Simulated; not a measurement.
# Two runs on InGaAs$_{2}$

System: InGaAs$_{2}$ (R3m, 4 atoms in the cell).
Method of run 1: DFT PBE, scalar-relativistic, plane waves, PAW, no spin polarisation.

The structure derives from a Materials Project entry. Text and figures count atoms from 1; the logs count them from 0 in places.

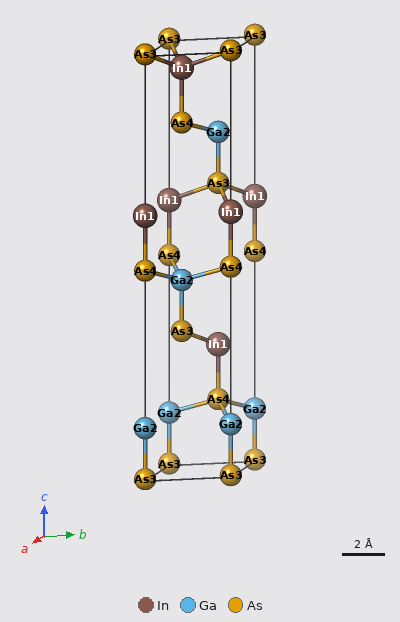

The structure as given in the input (ball-and-stick view of the cell 3 times as large as that of the calculation, set on its symmetry axes, seen slightly off an axis; atoms are numbered from 1 in the order of the input). An atom can appear more than once, as a periodic image. Near neighbours in the periodic cell (some may lie outside the picture): In has 4 As at 2.62 to 2.68 Å; Ga has 4 As at 2.48 to 2.56 Å; As has 1 Ga at 2.48 Å and 3 In at 2.62 Å; As has 3 Ga at 2.56 Å and 1 In at 2.68 Å.

## The input, run 1
```yaml
crystal:
  lattice:
    - [2.1144150349, 1.2207580896, 6.9005105933]
    - [-2.1144150349, 1.2207580896, 6.9005105933]
    - [0.0, -2.4415161791, 6.9005105933]
  atoms:
    - { symbol: In, position: [0.624858, 0.624858, 0.624858] }
    - { symbol: Ga, position: [0.124789, 0.124789, 0.124789] }
    - { symbol: As, position: [0.00475, 0.00475, 0.00475] }
    - { symbol: As, position: [0.495604, 0.495604, 0.495604] }
basis:
  ecutwfc: 420
kpoints:
  mp_grid: { grid: [12, 12, 12] }
hamiltonian:
  xc: pbe
scf:
  occupations: { method: gaussian, width: 0.1 }
output:
  forces: true
  stress: true
  eigenvalues: true
```

Command:
```bash
dft run input.yaml --threads 1 --pin off --max-ram 2560MiB --backend cpu --events-out ev --progress --plain --runs-dir out
```

Hardware: 1 thread of Intel Xeon @ 2.50GHz (Skylake/Cascade Lake), 189 GiB of memory available, shared host.

## Output, shortened to warnings, some set-up lines, iterations and results (run 1)
```
Basis set: ecut = 420 eV, 2093 PW (Γ), FFT grids on a1−a3, a2−a3, a3, exchange–correlation on 60×60×100 points (8 copies of the dense FFT grid, shifted against one another)
Symmetry: 6 space group operations
k-points: 189 of 1728 (time reversal used)
Initial density: superposition of atomic densities (neutral atoms: chi_scale 0, normalization atom), corrected by the library's trained network
[...]
SCF iter   1: F=—  HF=-19094.220138 eV  |F-HF|=—  |Δ(HF+E_count)|=         —  Δρ=2.25e-3  dr2=1.46e-2  ethr=1.77e-3  ⟨swp⟩=6.0  Hψ=25424  notcnv=0
SCF iter   2: F=—  HF=-19094.214589 eV  |F-HF|=—  |Δ(HF+E_count)|=   5.55e-3  Δρ=1.13e-3  dr2=2.79e-3  ethr=2.61e-5  ⟨swp⟩=2.6  Hψ=11162  notcnv=0
SCF iter   3: F=—  HF=-19094.214106 eV  |F-HF|=—  |Δ(HF+E_count)|=   4.83e-4  Δρ=4.94e-4  dr2=3.56e-4  ethr=4.98e-6  ⟨swp⟩=2.0  Hψ=9541  notcnv=0
SCF iter   4: F=—  HF=-19094.214021 eV  |F-HF|=—  |Δ(HF+E_count)|=   8.50e-5  Δρ=2.22e-4  dr2=8.50e-5  ethr=6.36e-7  ⟨swp⟩=2.0  Hψ=9672  notcnv=0
SCF iter   5: F=—  HF=-19094.214063 eV  |F-HF|=—  |Δ(HF+E_count)|=   4.16e-5  Δρ=8.77e-5  dr2=1.50e-5  ethr=1.52e-7  ⟨swp⟩=2.0  Hψ=9541  notcnv=0
SCF iter   6: F=—  HF=-19094.214081 eV  |F-HF|=—  |Δ(HF+E_count)|=   1.79e-5  Δρ=2.89e-5  dr2=1.29e-6  ethr=2.67e-8  ⟨swp⟩=2.0  Hψ=9542  notcnv=0
SCF iter   7: F=—  HF=-19094.214083 eV  |F-HF|=—  |Δ(HF+E_count)|=   2.28e-6  Δρ=1.04e-5  dr2=1.25e-7  ethr=2.30e-9  ⟨swp⟩=2.0  Hψ=11433  notcnv=0
SCF iter   8: F=-19094.214083 eV  HF=-19094.214083 eV  |F-HF|=9.10e-9  |Δ(HF+E_count)|=   2.84e-7  Δρ=3.00e-6  dr2=9.78e-9  ethr=1.79e-10  ⟨swp⟩=6.7  Hψ=26998  notcnv=0
SCF 1 converged in 8 iterations: F = -19094.214083 eV  dr2 = 9.78e-9
SCF converged after 8 iterations
Free energy (F): -19094.214083 eV
Harris-Foulkes:  -19094.214083 eV  (|F-HF|=9.10e-9)
Internal energy: -19094.213825 eV  (E = F + TS)
E sigma→0 (E₀):  -19094.213954 eV
Entropy (-TS):   -0.000259 eV (-0.065 meV/atom)
Fermi energy:    7.316179 eV
--- Per-component energies (eV) ---
  E_band       = -663.535009
  E_kinetic    = 563.274043
  E_local      = -7401.169563  (includes V_loc(G=0)·N_el)
  E_nonlocal   = -549.111583
  E_hartree    = 3644.962926
  E_xc         = -441.495273
  E_vxc        = -314.049920  (∫ρ·V_xc dr)
  E_paw        = -9815.218287  (= ΣΔE_a)
  E_vpaw       = -252.399627  (= ΣTr[D̂ρ^β])
  E_aug_tail   = -0.000064  (compensation charges beyond the density's cutoff)
  E_ewald      = -5095.456024
  E_smearing   = -0.000259  (= −TS)
  E_closure    = -0.000000  (closes the sum)
  Σ components = -19094.214083   (vs F -19094.214083, Δ=0.00e0)
--- Forces (eV/Å), atoms counted from 1 ---
  atom   1  In     0.00000000    -0.00000000    -0.04693256
  atom   2  Ga     0.00000000     0.00000000     0.01836169
  atom   3  As     0.00000000     0.00000000     0.05767317
  atom   4  As     0.00000000    -0.00000000    -0.02910174
  max |Σ_I F_I| component: 5.64e-7 eV/Å
--- Stress (GPa, compression-positive) ---
       -0.163695       0.000000       0.000000
        0.000000      -0.163695       0.000000
        0.000000       0.000000       0.048447
  P = ⅓ Tr σ = -0.0930 GPa (-0.930 kbar)
```

Run 2 used a changed input.

## The two runs side by side

```csv
quantity,run 1,run 2
outcome,converged,converged
free energy per atom (eV),−4773.5535,−4678.0759
gap on the mesh (eV),0.00,0.00
pressure (GPa),−0.09,−4.32
largest force (eV/Å),0.058,0.033
SCF iterations,8,10
irreducible k-points,189,189
plane waves at Γ,2093,2093
wall time (shared host),2.2 min,2.3 min
```

Which change of the input explains these differences?

The change (lines with − go, lines with + come):
```diff
-  xc: pbe
+  xc: lda
```

The total energies belong to different methods, so their difference says nothing on which is more stable or more accurate. The pressure goes from −0.09 to −4.32 GPa. The largest force goes from 0.058 to 0.033 eV/Å. The functional changes from PBE to LDA. Along LDA, PBEsol, PBE and RPBE the binding weakens and the preferred volume grows, so the same cell is under more pressure with the later ones. The SCF takes 10 iterations against 8.

## Output, shortened to warnings, some set-up lines, iterations and results (run 2)
```
Basis set: ecut = 420 eV, 2093 PW (Γ), FFT grids on a1−a3, a2−a3, a3
Symmetry: 6 space group operations
k-points: 189 of 1728 (time reversal used)
Initial density: superposition of atomic densities (neutral atoms: chi_scale 0, normalization atom), corrected by the library's trained network
[...]
SCF iter   1: F=—  HF=-18712.316956 eV  |F-HF|=—  |Δ(HF+E_count)|=         —  Δρ=6.30e-3  dr2=3.78e-2  ethr=1.77e-3  ⟨swp⟩=6.0  Hψ=26273  notcnv=0
SCF iter   2: F=—  HF=-18712.307144 eV  |F-HF|=—  |Δ(HF+E_count)|=   9.81e-3  Δρ=3.41e-3  dr2=1.37e-2  ethr=6.76e-5  ⟨swp⟩=1.0  Hψ=7938  notcnv=0
SCF iter   3: F=—  HF=-18712.304111 eV  |F-HF|=—  |Δ(HF+E_count)|=   3.03e-3  Δρ=8.37e-4  dr2=2.13e-3  ethr=2.45e-5  ⟨swp⟩=3.0  Hψ=9713  notcnv=0
SCF iter   4: F=—  HF=-18712.303809 eV  |F-HF|=—  |Δ(HF+E_count)|=   3.02e-4  Δρ=3.80e-4  dr2=6.34e-4  ethr=3.81e-6  ⟨swp⟩=2.0  Hψ=11423  notcnv=0
SCF iter   5: F=—  HF=-18712.303673 eV  |F-HF|=—  |Δ(HF+E_count)|=   1.37e-4  Δρ=2.43e-4  dr2=2.34e-4  ethr=1.13e-6  ⟨swp⟩=2.0  Hψ=10862  notcnv=0
SCF iter   6: F=—  HF=-18712.303625 eV  |F-HF|=—  |Δ(HF+E_count)|=   4.75e-5  Δρ=1.34e-4  dr2=6.32e-5  ethr=4.18e-7  ⟨swp⟩=2.0  Hψ=9531  notcnv=0
SCF iter   7: F=—  HF=-18712.303608 eV  |F-HF|=—  |Δ(HF+E_count)|=   1.68e-5  Δρ=5.73e-5  dr2=1.32e-5  ethr=1.13e-7  ⟨swp⟩=2.0  Hψ=11470  notcnv=0  defer=8
SCF iter   8: F=—  HF=-18712.303605 eV  |F-HF|=—  |Δ(HF+E_count)|=   3.69e-6  Δρ=2.74e-5  dr2=3.25e-6  ethr=2.35e-8  ⟨swp⟩=2.0  Hψ=11417  notcnv=0  defer=6
SCF iter   9: F=—  HF=-18712.303604 eV  |F-HF|=—  |Δ(HF+E_count)|=   2.45e-7  Δρ=1.37e-5  dr2=5.03e-7  ethr=5.81e-9  ⟨swp⟩=2.0  Hψ=10488  notcnv=0  defer=6
SCF iter  10: F=-18712.303604 eV  HF=-18712.303604 eV  |F-HF|=4.85e-8  |Δ(HF+E_count)|=   2.06e-7  Δρ=6.23e-6  dr2=9.02e-8  ethr=1.79e-10  ⟨swp⟩=5.3  Hψ=27393  notcnv=0
SCF 1 converged in 10 iterations: F = -18712.303604 eV  dr2 = 9.02e-8
SCF converged after 10 iterations
Free energy (F): -18712.303604 eV
Harris-Foulkes:  -18712.303604 eV  (|F-HF|=4.85e-8)
Internal energy: -18712.303247 eV  (E = F + TS)
E sigma→0 (E₀):  -18712.303425 eV
Entropy (-TS):   -0.000357 eV (-0.089 meV/atom)
Fermi energy:    6.987762 eV
--- Per-component energies (eV) ---
  E_band       = -685.785770
  E_kinetic    = 564.974927
  E_local      = -7423.056449  (includes V_loc(G=0)·N_el)
  E_nonlocal   = -533.846493
  E_hartree    = 3643.909466
  E_xc         = -438.519791
  E_vxc        = -316.636756  (∫ρ·V_xc dr)
  E_paw        = -9436.472286  (= ΣΔE_a)
  E_vpaw       = -265.024545  (= ΣTr[D̂ρ^β])
  E_aug_tail   = -0.000073  (compensation charges beyond the density's cutoff)
  E_ewald      = -5095.456024
  E_core_change = 6.163476  (= ΣΔE_core)
  E_smearing   = -0.000357  (= −TS)
  E_closure    = 0.000000  (closes the sum)
  Σ components = -18712.303604   (vs F -18712.303604, Δ=0.00e0)
--- Forces (eV/Å), atoms counted from 1 ---
  atom   1  In     0.00000000     0.00000000     0.00311975
  atom   2  Ga     0.00000000    -0.00000000    -0.03335597
  atom   3  As     0.00000000     0.00000000     0.02720908
  atom   4  As     0.00000000     0.00000000     0.00304484
  max |Σ_I F_I| component: 1.77e-5 eV/Å
--- Stress (GPa, compression-positive) ---
       -4.363069       0.000000       0.000000
        0.000000      -4.363069       0.000000
        0.000000       0.000000      -4.243352
  P = ⅓ Tr σ = -4.3232 GPa (-43.232 kbar)
```
